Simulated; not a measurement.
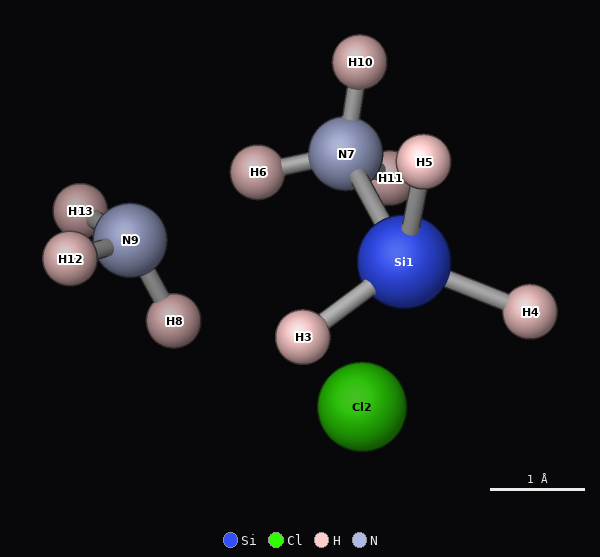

The structure as given in the input (ball-and-stick view, seen at a tilt; atoms are numbered from 1 in the order of the input). Bond lengths as drawn: H–N 0.98 to 1.02 Å, H–Si 1.47 to 1.52 Å and N–Si 1.86 Å.

# Run report: SiN2H9Cl, geometry relaxation

The run: geometry relaxation of SiN2H9Cl. Method and program: RKS PBE0-D4/def2-TZVP.

The geometry is a transition state displaced along its imaginary mode. The reaction was set up to form Si1–N7, H6–N9 and Cl2–H8 and to break Si1–Cl2, H6–N7 and H8–N9 (atoms counted from 1 in the order of the input); sticks are drawn by distance alone. Figures and captions count atoms from 1; the log counts them from 0 in places.

**The program's output**
```
Functional definition: PBE0
  name "PBE0"
  cite "Adamo & Barone, J. Chem. Phys. 110, 6158 (1999) doi:10.1063/1.478522"
  cite "Perdew, Burke & Ernzerhof, Phys. Rev. Lett. 77, 3865 (1996) doi:10.1103/PhysRevLett.77.3865"
  parent pbe
  parameter a = 0.25
  parameter kappa = 0.804
  parameter beta = 0.06672455060314922
  exchange = (1 - a)*pbe_x(kappa = kappa, mu = beta*pi^2/3) + a*exact_x
  correlation = pbe_c(beta = beta)
1242 factors; their error is unknown
mean field evaluation 1: about -23510.1250 eV, gradient 6.9e1 eV
mean field evaluation 2: about -23504.7406 eV, gradient 8.3e1 eV
mean field evaluation 4: about -23518.6685 eV, gradient 3.0e0 eV
mean field evaluation 8: about -23518.6900 eV, gradient 3.3e-2 eV
mean field evaluation 16: about -23518.7534 eV, gradient 2.1e-4 eV
mean field -23518.75341750 eV, -864.2982465095 hartree, gradient 2.4e-5 eV, S^2 0.000000; 0 other end points of the search recorded, 0 dependent functions left out
the calculation of the forces begins
reference -23518.75345021 eV, -864.2982477116 hartree; 27, 27 occupied and 163, 163 virtual orbitals, 1242 factors
relax step   1: F+E_penalty+E_count = -23518.98164602 eV  Δ(F+E_penalty+E_count) = +0.000e0 eV  max|allowed force component| = 4.377e0 eV/Å  Δτ_max = 0.0000 Å  (28 SCF iters, accepted)
these checks for a lower state are left out or cut short: starts, cluster_reference, orbital_swaps, neighbouring_geometries, increment
1242 factors; their error is unknown
mean field -23519.06139071 eV, -864.3095643160 hartree, gradient 1.9e-5 eV, S^2 0.000000; 0 other end points of the search recorded, 0 dependent functions left out
[... from here on the field's lines of each further geometry are left out, up to the last ...]
relax step   2: F+E_penalty+E_count = -23519.28295433 eV  Δ(F+E_penalty+E_count) = -3.013e-1 eV  max|allowed force component| = 7.852e-1 eV/Å  Δτ_max = 0.1762 Å  (29 SCF iters, accepted)
relax step   3: F+E_penalty+E_count = -23519.29505277 eV  Δ(F+E_penalty+E_count) = -1.210e-2 eV  max|allowed force component| = 4.180e-1 eV/Å  Δτ_max = 0.1304 Å  (29 SCF iters, accepted)
relax step   4: F+E_penalty+E_count = -23519.31370282 eV  Δ(F+E_penalty+E_count) = -1.865e-2 eV  max|allowed force component| = 2.232e-1 eV/Å  Δτ_max = 0.0737 Å  (29 SCF iters, accepted)
relax step   5: F+E_penalty+E_count = -23519.31507658 eV  Δ(F+E_penalty+E_count) = -1.374e-3 eV  max|allowed force component| = 2.746e-1 eV/Å  Δτ_max = 0.0553 Å  (30 SCF iters, accepted)
relax step   6: F+E_penalty+E_count = -23519.32220949 eV  Δ(F+E_penalty+E_count) = -7.133e-3 eV  max|allowed force component| = 9.346e-2 eV/Å  Δτ_max = 0.0719 Å  (31 SCF iters, accepted)
relax step   7: F+E_penalty+E_count = -23519.20530861 eV  Δ(F+E_penalty+E_count) = +1.169e-1 eV  max|allowed force component| = 4.918e-1 eV/Å  Δτ_max = 0.1829 Å  (30 SCF iters, rejected (line search))
relax step   8: F+E_penalty+E_count = -23519.32074658 eV  Δ(F+E_penalty+E_count) = +1.463e-3 eV  max|allowed force component| = 1.529e-1 eV/Å  Δτ_max = 0.0915 Å  (29 SCF iters, rejected (line search))
relax step   9: F+E_penalty+E_count = -23519.32682273 eV  Δ(F+E_penalty+E_count) = -4.613e-3 eV  max|allowed force component| = 3.074e-2 eV/Å  Δτ_max = 0.0332 Å  (30 SCF iters, accepted)
relax step  10: F+E_penalty+E_count = -23519.32704125 eV  Δ(F+E_penalty+E_count) = -2.185e-4 eV  max|allowed force component| = 2.545e-2 eV/Å  Δτ_max = 0.0093 Å  (30 SCF iters, accepted)
relax step  11: F+E_penalty+E_count = -23519.32715748 eV  Δ(F+E_penalty+E_count) = -1.162e-4 eV  max|allowed force component| = 5.554e-3 eV/Å  Δτ_max = 0.0100 Å  (30 SCF iters, accepted)
relax step  12: F+E_penalty+E_count = -23519.32721659 eV  Δ(F+E_penalty+E_count) = -5.911e-5 eV  max|allowed force component| = 1.006e-2 eV/Å  Δτ_max = 0.0099 Å  (31 SCF iters, accepted)
relax step  13: F+E_penalty+E_count = -23519.32723080 eV  Δ(F+E_penalty+E_count) = -1.421e-5 eV  max|allowed force component| = 2.419e-2 eV/Å  Δτ_max = 0.0119 Å  (30 SCF iters, accepted)
relax step  14: F+E_penalty+E_count = -23519.32729099 eV  Δ(F+E_penalty+E_count) = -6.019e-5 eV  max|allowed force component| = 1.040e-2 eV/Å  Δτ_max = 0.0034 Å  (31 SCF iters, accepted)
the calculation of the forces begins
reference -23519.10510600 eV, -864.3111708236 hartree; 27, 27 occupied and 163, 163 virtual orbitals, 1242 factors
relax step  15: F+E_penalty+E_count = -23519.32730457 eV  Δ(F+E_penalty+E_count) = -1.358e-5 eV  max|allowed force component| = 2.032e-3 eV/Å  Δτ_max = 0.0067 Å  (31 SCF iters, accepted)
1242 factors; their error is unknown
mean field evaluation 128: about -23519.1049 eV, gradient 3.7e-1 eV
```

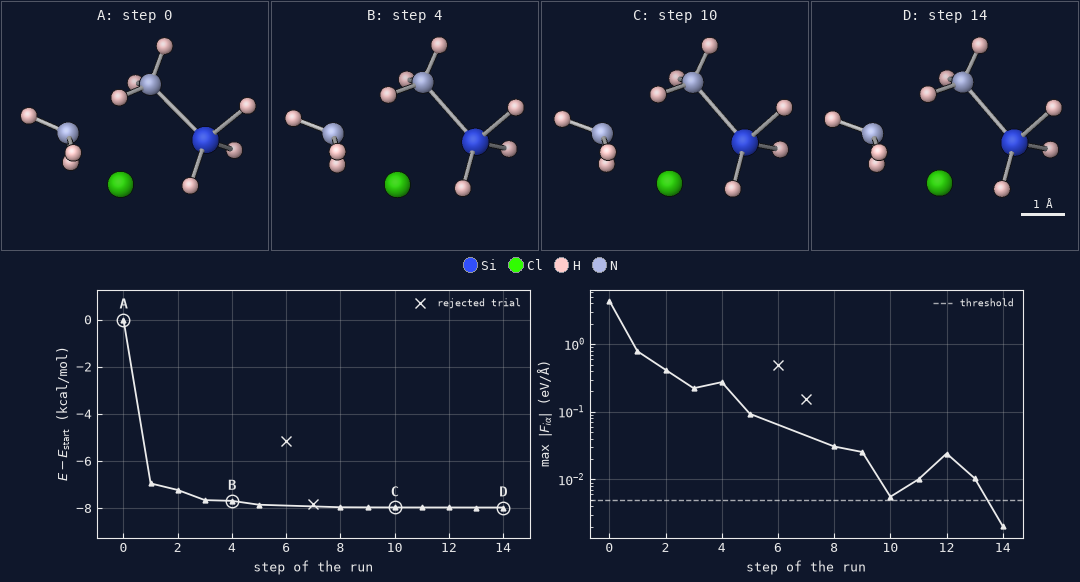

Frames of the relaxation (ball-and-stick view, seen at a tilt) above the curves, on which the letters mark them (the first geometry is step 0 here and step 1 in the log).

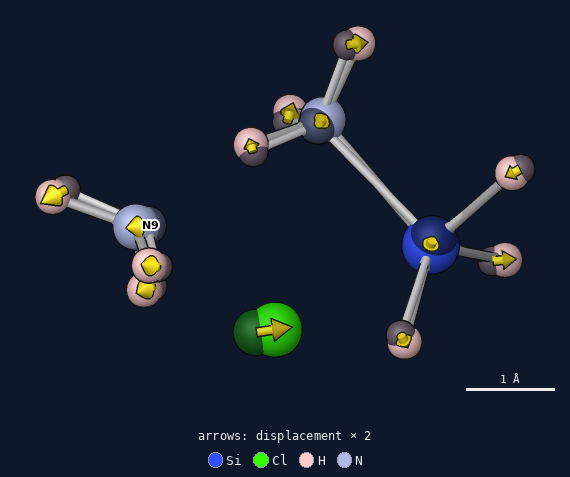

Start (faint) and end (solid) with the displacements as yellow arrows, magnified 2 times (ball-and-stick view, seen at a tilt). The two geometries are laid on each other by the best rigid fit. Cl2 moves most after the best rigid fit: 0.22 Å. Largest moves by element: Cl 0.22 Å, H 0.20 Å, N 0.16 Å, Si 0.11 Å. Distances before and after: H6–N7 0.975 → 1.062 Å, Si1–N7 1.858 → 1.890 Å, Si1–H3 1.466 → 1.480 Å, H8–N9 1.013 → 1.021 Å. Among the angles that change: H5–Si1–N7 95.3° → 89.8°, H3–Si1–N7 111.3° → 116.4°, H3–Si1–H5 103.2° → 99.2°. The energy falls by 7.97 kcal/mol in 14 geometry steps. The largest force component goes from 4.4 to 0.002 eV/Å. The line search rejected the trial steps at points 6, 7 (counted from 0) and went back. (Atoms are counted from 1 in the order of the input.)

```
mean field -23519.10507322 eV, -864.3111696188 hartree, gradient 6.5e-5 eV, S^2 0.000000; 1 other end points of the search recorded, 0 dependent functions left out
the calculation of the forces begins
reference -23519.10510600 eV, -864.3111708236 hartree; 27, 27 occupied and 163, 163 virtual orbitals, 1242 factors
Total energy: -23519.32733735 eV, -864.3193376750 hartree
Atom 0 at    -1.031935     0.372134    -1.213239 Å, force    -0.000566     0.000379    -0.000450 eV/Å
Atom 1 at    -1.202120    -1.819913    -0.162240 Å, force    -0.000256    -0.000213     0.000097 eV/Å
Atom 2 at     0.046436    -0.237427    -2.022508 Å, force    -0.000343     0.000119     0.001516 eV/Å
Atom 3 at    -2.467361     0.210112    -1.524026 Å, force     0.001058     0.000418     0.000074 eV/Å
Atom 4 at    -0.839436     1.830020    -1.611223 Å, force     0.000102    -0.000912     0.000567 eV/Å
Atom 5 at     0.367804     0.409944     0.762341 Å, force     0.001154     0.000977    -0.000911 eV/Å
Atom 6 at    -0.596980     0.810693     0.572469 Å, force    -0.000788     0.001796    -0.000986 eV/Å
Atom 7 at     1.161148    -1.477066     0.540163 Å, force    -0.001811    -0.001040    -0.000249 eV/Å
Atom 8 at     1.745176    -0.693527     0.835647 Å, force    -0.000050     0.001875     0.000762 eV/Å
Atom 9 at    -0.613812     1.810405     0.749222 Å, force     0.000367    -0.002032    -0.000085 eV/Å
Atom 10 at    -1.228488     0.309824     1.193497 Å, force    -0.000510    -0.000951     0.000034 eV/Å
Atom 11 at     2.490014    -0.590067     0.157425 Å, force     0.001092     0.000519    -0.001318 eV/Å
Atom 12 at     2.169554    -0.935032     1.722469 Å, force     0.000550    -0.000934     0.000949 eV/Å
Dipole moment:     0.696495     0.704853     0.705508 e Å
```

**Trajectory as extended XYZ (Å, eV, eV/Å), 8 of the 15 frames kept, from step=1 to step=15**
```
13
Properties=species:S:1:pos:R:3:forces:R:3 step=1 energy=-23518.98165
Si   -0.9752    0.4655   -1.2184   -0.1089  -0.0408   0.0125
Cl   -1.0813   -1.9498   -0.0391   -0.1579   0.1740  -0.1452
H     0.1116   -0.1761   -1.9646    0.0756  -0.0860  -0.0872
H    -2.3901    0.1269   -1.4343   -0.0108   0.0193   0.0067
H    -0.8813    1.9173   -1.6471    0.0072  -0.1122   0.0672
H     0.3904    0.3747    0.6807    3.4368  -1.4521   0.6564
N    -0.4889    0.7757    0.5481   -4.3772   2.1332  -0.6556
H     1.0083   -1.4419    0.5388   -0.3198  -0.4265  -0.1142
N     1.5956   -0.6553    0.7895    1.2550  -0.0557   0.4253
H    -0.4997    1.7588    0.8063   -0.0192  -0.0140  -0.0282
H    -1.1360    0.2339    1.1217    0.0486  -0.0586   0.0285
H     2.3459   -0.5937    0.1147    0.1400  -0.0623   0.0290
H     2.0007   -0.8359    1.7038    0.0305  -0.0185  -0.1951
13
Properties=species:S:1:pos:R:3:forces:R:3 step=3 energy=-23519.29505
Si   -1.0382    0.4533   -1.2373    0.1036  -0.2387   0.0789
Cl   -1.1147   -1.8430   -0.0758   -0.1530  -0.0140  -0.1438
H     0.0457   -0.1879   -2.0040   -0.0176   0.0098  -0.0594
H    -2.4666    0.1922   -1.4865   -0.0115  -0.0326   0.0086
H    -0.9039    1.8999   -1.6509    0.0070   0.0561  -0.0189
H     0.3875    0.4113    0.7138   -0.0619  -0.0635  -0.0083
N    -0.5843    0.8182    0.5351   -0.0312   0.1367   0.0979
H     1.1530   -1.5372    0.5686    0.1661   0.4180   0.0858
N     1.7289   -0.7214    0.8326   -0.0233  -0.2348  -0.0812
H    -0.6236    1.8062    0.7696    0.0430  -0.0016   0.0021
H    -1.2145    0.2666    1.1185    0.0878  -0.0142   0.0133
H     2.4974   -0.6524    0.1725   -0.0914  -0.0192   0.0494
H     2.1333   -0.9058    1.7437   -0.0176  -0.0022  -0.0244
13
Properties=species:S:1:pos:R:3:forces:R:3 step=5 energy=-23519.31508
Si   -1.0348    0.3994   -1.2196   -0.0025  -0.0051   0.0008
Cl   -1.1789   -1.8785   -0.1472    0.0546   0.2746  -0.0329
H     0.0435   -0.2089   -2.0288   -0.0310  -0.0362   0.0440
H    -2.4734    0.1909   -1.4816    0.0344  -0.0073   0.0106
H    -0.8772    1.8560   -1.6353   -0.0094  -0.0445   0.0246
H     0.3956    0.4125    0.7360    0.0184  -0.0205  -0.0119
N    -0.5728    0.8217    0.5559   -0.0334  -0.1844  -0.0594
H     1.1519   -1.4802    0.5214   -0.0638  -0.0140  -0.0027
N     1.7235   -0.6945    0.8356    0.0646   0.0003   0.0397
H    -0.5910    1.8160    0.7572   -0.0361   0.0135  -0.0164
H    -1.1928    0.2974    1.1699   -0.0312   0.0120   0.0345
H     2.4999   -0.6003    0.1937    0.0381   0.0137  -0.0340
H     2.1065   -0.9314    1.7426   -0.0027  -0.0021   0.0031
13
Properties=species:S:1:pos:R:3:forces:R:3 step=7 energy=-23519.20531 accepted=F
Si   -1.0480    0.3032   -1.2101   -0.0026   0.4918   0.1557
Cl   -1.1738   -1.8459   -0.0800   -0.1220   0.1850  -0.3665
H     0.0239   -0.2214   -2.0790   -0.0066  -0.2365   0.0356
H    -2.4733    0.3095   -1.6181   -0.0033  -0.4789   0.1830
H    -0.8405    1.7796   -1.4789    0.1003   0.2184  -0.4741
H     0.3670    0.3963    0.7509    0.0454   0.0981   0.1584
N    -0.5962    0.7874    0.5572   -0.2798   0.0620   0.3660
H     1.1286   -1.4087    0.5197    0.3179   0.0989   0.1556
N     1.7673   -0.6751    0.8575   -0.0889  -0.1946  -0.2233
H    -0.6192    1.7995    0.6748    0.0952  -0.2055  -0.0265
H    -1.2340    0.3343    1.2097    0.1413  -0.0345   0.0126
H     2.5095   -0.5671    0.1714   -0.1172  -0.0392   0.1296
H     2.1886   -0.9913    1.7248   -0.0797   0.0350  -0.1061
13
Properties=species:S:1:pos:R:3:forces:R:3 step=9 energy=-23519.32682
Si   -1.0388    0.3756   -1.2147   -0.0062  -0.0123  -0.0044
Cl   -1.1806   -1.8241   -0.1693   -0.0066  -0.0011   0.0051
H     0.0366   -0.2232   -2.0350    0.0047  -0.0018  -0.0012
H    -2.4756    0.1980   -1.5090   -0.0029   0.0056  -0.0031
H    -0.8652    1.8354   -1.6131   -0.0003   0.0033   0.0020
H     0.3782    0.4059    0.7516   -0.0168   0.0289  -0.0118
N    -0.5875    0.8127    0.5655    0.0307  -0.0241   0.0141
H     1.1579   -1.4737    0.5294    0.0008   0.0017  -0.0038
N     1.7416   -0.6953    0.8402    0.0107  -0.0141   0.0121
H    -0.5988    1.8132    0.7382   -0.0008  -0.0054   0.0139
H    -1.2131    0.3162    1.1960   -0.0165   0.0114  -0.0163
H     2.5054   -0.5973    0.1826   -0.0002   0.0027  -0.0035
H     2.1398   -0.9433    1.7376    0.0034   0.0052  -0.0032
13
Properties=species:S:1:pos:R:3:forces:R:3 step=11 energy=-23519.32716
Si   -1.0390    0.3751   -1.2163    0.0030   0.0013  -0.0026
Cl   -1.1902   -1.8215   -0.1683   -0.0004   0.0039  -0.0023
H     0.0371   -0.2250   -2.0354   -0.0006  -0.0037   0.0030
H    -2.4756    0.2042   -1.5161   -0.0014  -0.0016   0.0009
H    -0.8610    1.8353   -1.6118    0.0025   0.0000  -0.0023
H     0.3744    0.4083    0.7540   -0.0037   0.0035   0.0027
N    -0.5902    0.8113    0.5660   -0.0026   0.0025   0.0056
H     1.1610   -1.4762    0.5417    0.0048  -0.0016  -0.0030
N     1.7477   -0.6966    0.8429   -0.0020   0.0003   0.0010
H    -0.6043    1.8111    0.7428    0.0022  -0.0007  -0.0011
H    -1.2205    0.3133    1.1906    0.0016  -0.0047   0.0008
H     2.5020   -0.5991    0.1743   -0.0035  -0.0017   0.0004
H     2.1586   -0.9402    1.7356    0.0001   0.0024  -0.0031
13
Properties=species:S:1:pos:R:3:forces:R:3 step=13 energy=-23519.32723
Si   -1.0353    0.3725   -1.2140    0.0242  -0.0063   0.0023
Cl   -1.2016   -1.8196   -0.1634   -0.0083   0.0008   0.0020
H     0.0410   -0.2398   -2.0241   -0.0016   0.0082  -0.0037
H    -2.4712    0.2130   -1.5239   -0.0002  -0.0036   0.0061
H    -0.8409    1.8300   -1.6119   -0.0017   0.0003   0.0000
H     0.3685    0.4101    0.7621    0.0041  -0.0069  -0.0076
N    -0.5958    0.8106    0.5715   -0.0170   0.0045  -0.0035
H     1.1659   -1.4776    0.5364   -0.0035   0.0009   0.0005
N     1.7473   -0.6941    0.8370   -0.0002   0.0036   0.0003
H    -0.6124    1.8103    0.7484   -0.0007  -0.0001   0.0002
H    -1.2280    0.3101    1.1923    0.0035   0.0001   0.0035
H     2.4962   -0.5881    0.1636   -0.0004  -0.0003   0.0013
H     2.1663   -0.9373    1.7260    0.0017  -0.0012  -0.0015
13
Properties=species:S:1:pos:R:3:forces:R:3 step=15 energy=-23519.32730
Si   -1.0319    0.3721   -1.2132   -0.0006   0.0004  -0.0004
Cl   -1.2021   -1.8199   -0.1622   -0.0003  -0.0002   0.0001
H     0.0464   -0.2374   -2.0225   -0.0003   0.0001   0.0015
H    -2.4674    0.2101   -1.5240    0.0011   0.0004   0.0001
H    -0.8394    1.8300   -1.6112    0.0001  -0.0009   0.0006
H     0.3678    0.4099    0.7623    0.0012   0.0010  -0.0009
N    -0.5970    0.8107    0.5725   -0.0008   0.0018  -0.0010
H     1.1611   -1.4771    0.5402   -0.0018  -0.0010  -0.0002
N     1.7452   -0.6935    0.8356   -0.0001   0.0019   0.0008
H    -0.6138    1.8104    0.7492    0.0004  -0.0020  -0.0001
H    -1.2285    0.3098    1.1935   -0.0005  -0.0010   0.0000
H     2.4900   -0.5901    0.1574    0.0011   0.0005  -0.0013
H     2.1696   -0.9350    1.7225    0.0006  -0.0009   0.0009
```

This output came from the following input.

**The input**
```yaml
crystal:
  periodic: [false, false, false]
  atoms:
    - {symbol: Si, position_ang: [-0.975189, 0.465494, -1.218382]}
    - {symbol: Cl, position_ang: [-1.081272, -1.949807, -0.039128]}
    - {symbol: H, position_ang: [0.111579, -0.176050, -1.964597]}
    - {symbol: H, position_ang: [-2.390108, 0.126897, -1.434294]}
    - {symbol: H, position_ang: [-0.881257, 1.917264, -1.647149]}
    - {symbol: H, position_ang: [0.390360, 0.374651, 0.680708]}
    - {symbol: N, position_ang: [-0.488874, 0.775659, 0.548115]}
    - {symbol: H, position_ang: [1.008268, -1.441942, 0.538770]}
    - {symbol: N, position_ang: [1.595561, -0.655252, 0.789534]}
    - {symbol: H, position_ang: [-0.499662, 1.758830, 0.806269]}
    - {symbol: H, position_ang: [-1.135952, 0.233888, 1.121702]}
    - {symbol: H, position_ang: [2.345860, -0.593669, 0.114670]}
    - {symbol: H, position_ang: [2.000687, -0.835863, 1.703781]}
basis:
  gaussian: {orbitals: def2-TZVP}
hamiltonian: {xc: pbe0, dispersion: d4}
relax: {f_tol: 0.005, max_steps: 200}
```

Launched with:
```bash
dft run in.yaml --threads 8 --pin off --events-out ev --progress --plain --max-ram 19148MiB
```

**Summary**

- outcome: converged
- total energy: −23519.3273 eV
- mean-field energy: −23519.1051 eV
- dispersion energy: −0.2222 eV
- SCF solution under orbital rotations: stable
- largest force (length of the vector) at the end: 0.002 eV/Å
- dipole moment: 5.84 D
- hardware: 8 threads of Arm Neoverse V2, 23 GiB of memory available, shared host
- wall time: 22 s (CPU time 2.5 min)
- peak memory: 0.52 GiB
